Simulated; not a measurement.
# Mg (P6_3/mmc, 2 atoms in the cell): optical mode 1 E2g against strain, fitted and tested on a withheld row

System: Mg (P6_3/mmc, 2 atoms in the cell), 2 Mg in the cell. From the study “Mg (P6_3/mmc, 2 atoms in the cell): modes against biaxial strain in the (0001) plane, that of a and b”.

Method: DFT PBEsol, scalar-relativistic, plane waves, PAW; PAW set soft_1. Settings shared by all rows: cutoff 420 eV, 15×15×8 k-mesh. These are harmonic frequencies at zero temperature: anharmonic shifts, linewidths and thermal expansion are left out. The PAW files were made for PBE; the program adapts parts of them to the functional of the run, but their partial waves stay those of PBE, an approximation that was not tested in this session. Only the zone centre was solved, so an instability at another wavevector cannot show here.

Optical modes are counted from below at rest and tracked from member to member by their patterns, and modes that stay within 0.3 cm⁻¹ of each other stand once; labels, where given, are those at rest; the edges not held and the atoms are relaxed in each cell; all runs use 15×15×8 k points and Methfessel-Paxton smearing of 0.2 eV.

Computed values, one withheld:

| strain (%) | optical mode 1 E2g (cm⁻¹) |
| --- | --- |
| -4 | 121.81 |
| -3 | 124.83 |
| -2 | ? |
| -1 | 129.50 |
| 0 | 131.02 |
| 1 | 132.14 |
| 2 | 132.72 |
| 3 | 133.11 |
| 4 | 133.74 |

**Question.** What optical mode 1 E2g should the row at strain = -2 % hold? Fit a suitable law to the other rows.

**Law.** A mode that keeps its pattern shifts smoothly with strain, linearly at first; a cubic holds the slope and its change. In symbols, ω = c0 + c1 x + c2 x² + c3 x³, x in %, with optical mode 1 E2g in cm⁻¹.

**Fit.** Least squares on 8 rows gives c0 = 130.965, c1 = 1.2498, c2 = -0.20484 and c3 = 0.01497.

```
strain (%)  computed      fit  computed − fit
        -4    121.81  121.730           0.080
        -3    124.83  124.968          -0.138
        -1    129.50  129.495           0.005
         0    131.02  130.965           0.055
         1    132.14  132.025           0.115
         2    132.72  132.765          -0.045
         3    133.11  133.275          -0.165
         4    133.74  133.645           0.095
```

At zero strain the mode shifts by 1.25 cm⁻¹, or 0.954 %, for each percent of strain.

**Prediction.** At strain = -2 % the law predicts 127.526 cm⁻¹. The computed value is 127.46 cm⁻¹, 0.066 below the prediction (0.1 % of it). The row lies between fitted rows, so this is an interpolation. The miss is smaller than the rms residual of the fit, 0.100.

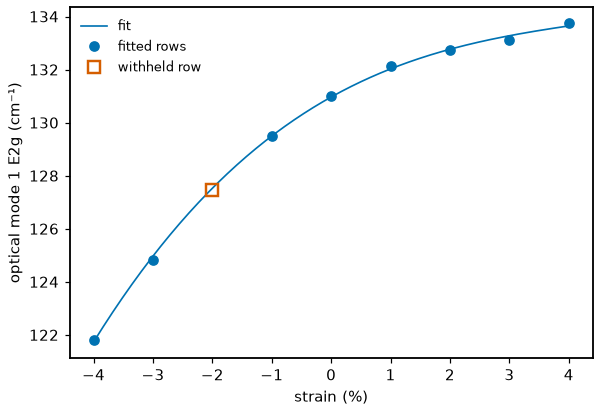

The rows, the fitted law and the withheld row.

Measured cost of this study's runs, whether or not they are used above (PBEsol, Mg, 2 atoms, k-mesh 15×15×8, cutoff 420 eV), all on 4 threads of Intel Xeon Platinum 8488C (Sapphire Rapids), shared host:

| run | runs | wall time |
| --- | --- | --- |
| cell relaxation | 10 | 3 to 4.2 s each |
| DFPT phonons | 9 | 8.2 to 9.8 s each |

[Logs are printed without paths, hosts, clocks, repeated set-up lines and the standing remarks that a program may print on its own settings, such as how far it seeks lower states.]

[Hosts, paths, dates, database ids (printed as entryN), source tags and the programs' standing remarks are cut or masked in the printed files.]
